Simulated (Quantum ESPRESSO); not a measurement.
Consider Nd2O3 (P-3m1).

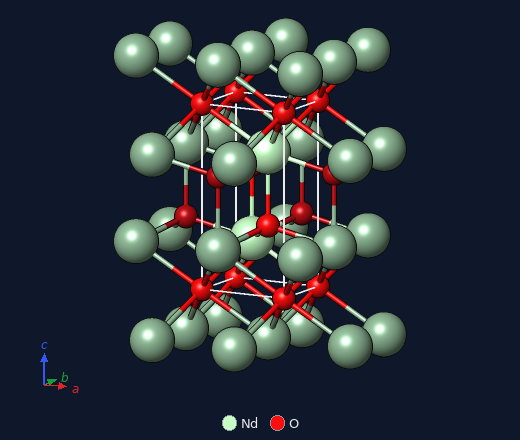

The structure (neodymium light green, oxygen red). Some periodic images of atoms are drawn too.

```
CELL_PARAMETERS angstrom
3.84716 0.00000 0.00000
-1.92358 3.33174 0.00000
0.00000 0.00000 6.02042
ATOMIC_POSITIONS crystal
Nd 0.33333 0.66667 0.24786
Nd 0.66667 0.33333 0.75214
O 0.00000 0.00000 0.00000
O 0.33333 0.66667 0.64516
O 0.66667 0.33333 0.35484
```

Absorber: atom 3, with 6 Nd at 2.68 Å (octahedral, site symmetry -3m). Method: Quantum ESPRESSO XSpectra, LDA, full core hole (charged cell), 15-atom cell with 6.7 Å between holes, 4×4×4 k points, dipole transitions, Lorentzian half width 0.3 eV up to 4 eV, rising linearly to 2.5 eV at 25 eV (counted from xe0, 1.9 eV below the zero used here), without spin-orbit coupling.

Question: What does the O K edge look like?

Main maxima up to 24 eV above the zero (height): 1.1 eV (2.84), 2.5 eV (1.77), 5.3 eV (1.64) and 18.6 eV (0.84). A K edge sees empty p states on the absorber. The total-energy difference plus the lowest empty eigenvalue puts the zero at 534.77 eV. One term is added: -8.83 eV, since the hole is spin-paired here and a spin-polarised one costs that much less in the free atom (computed apart). The photon energy is then 525.94 eV. The functional and the charged cell's background leave an error in such absolute values: in the free atom LDA prices this hole 4.1 eV below PBE (computed apart), and PBE is itself good to a few eV.

The O K spectrum (energy from the lowest empty level; intensity scaled to a mean of 1 over the first 20 eV; the points at xe0, where the cut of filled states can leave a spike, are interpolated; polarised curves are means over the symmetry-equivalent atoms):

| E (eV) | isotropic | ε ⊥ c | ε ∥ c |
| --- | --- | --- | --- |
| -2.0 | 0.06 | 0.07 | 0.05 |
| -0.5 | 0.19 | 0.22 | 0.13 |
| 1.0 | 2.58 | 3.43 | 0.88 |
| 2.5 | 1.76 | 1.11 | 3.04 |
| 4.0 | 1.35 | 1.02 | 2.01 |
| 5.5 | 1.61 | 1.99 | 0.85 |
| 7.0 | 0.86 | 1.01 | 0.58 |
| 8.5 | 0.80 | 0.76 | 0.87 |
| 10.0 | 0.61 | 0.57 | 0.71 |
| 11.5 | 0.65 | 0.60 | 0.73 |
| 13.0 | 0.70 | 0.67 | 0.78 |
| 14.5 | 0.75 | 0.72 | 0.79 |
| 16.0 | 0.75 | 0.76 | 0.73 |
| 17.5 | 0.82 | 0.87 | 0.72 |
| 19.0 | 0.84 | 0.87 | 0.78 |
| 20.5 | 0.81 | 0.82 | 0.78 |
| 22.0 | 0.74 | 0.75 | 0.71 |
| 23.5 | 0.65 | 0.67 | 0.61 |
| 25.0 | 0.58 | 0.60 | 0.54 |
| 26.5 | 0.55 | 0.55 | 0.54 |
| 28.0 | 0.56 | 0.54 | 0.61 |
| 29.5 | 0.61 | 0.55 | 0.73 |
| 31.0 | 0.66 | 0.59 | 0.81 |

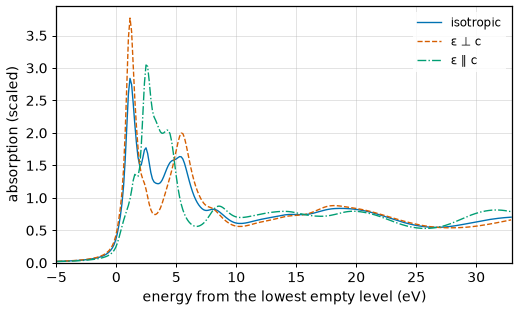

The O K edge.

The run has no spin polarisation, although Nd can carry a moment. Lanthanide 4f electrons are frozen in the core. The crystal has 2 inequivalent O sites and not all are shown here, while a measurement adds them all. The structure is a computed Materials Project entry and may be a hypothetical form.

Wall times in the study that this comes from, which may hold more runs than are used here (LDA, Nd2O3, cutoff 50 Ry), on shared hosts:

| program | run | atoms | k-mesh | core hole | hardware | wall time |
| --- | --- | --- | --- | --- | --- | --- |
| Quantum ESPRESSO's pw.x | SCF | 5 | 8×8×5 | – | 4 MPI ranks of AMD EPYC 9R14 (Zen 4) | 17 s |
| Quantum ESPRESSO's pw.x | SCF | 15 | 4×4×4 | FCH | 4 MPI ranks of AMD EPYC 9R14 (Zen 4) | 83 s |
| Quantum ESPRESSO's xspectra.x | a stored spectrum broadened anew | 15 | 4×4×4 | FCH | 1 thread of AMD EPYC 9R14 (Zen 4) | 2.7 s |

Each time is that of one step. Some steps read the files of earlier runs, which need not all be listed here.

[Banner, clock and machine lines of the logs are left out without a mark of their own.]

[Logs are printed without paths, hosts, clocks, repeated set-up lines and the standing remarks that a program may print on its own settings, such as how far it seeks lower states.]

[Hosts, paths, dates, database ids (printed as entryN), source tags and the programs' standing remarks are cut or masked in the printed files.]

[Lists of maxima count a maximum above −3 eV only where it reaches 4 % of the highest in the window and stands out from its surroundings by 2 % of it (1.5 % where it reaches 55 %); shoulders and weaker maxima are passed over, and of the rest the first, up to two pre-edge ones and the few strongest are named.]

[This study's Quantum ESPRESSO runs used version 7.5.]
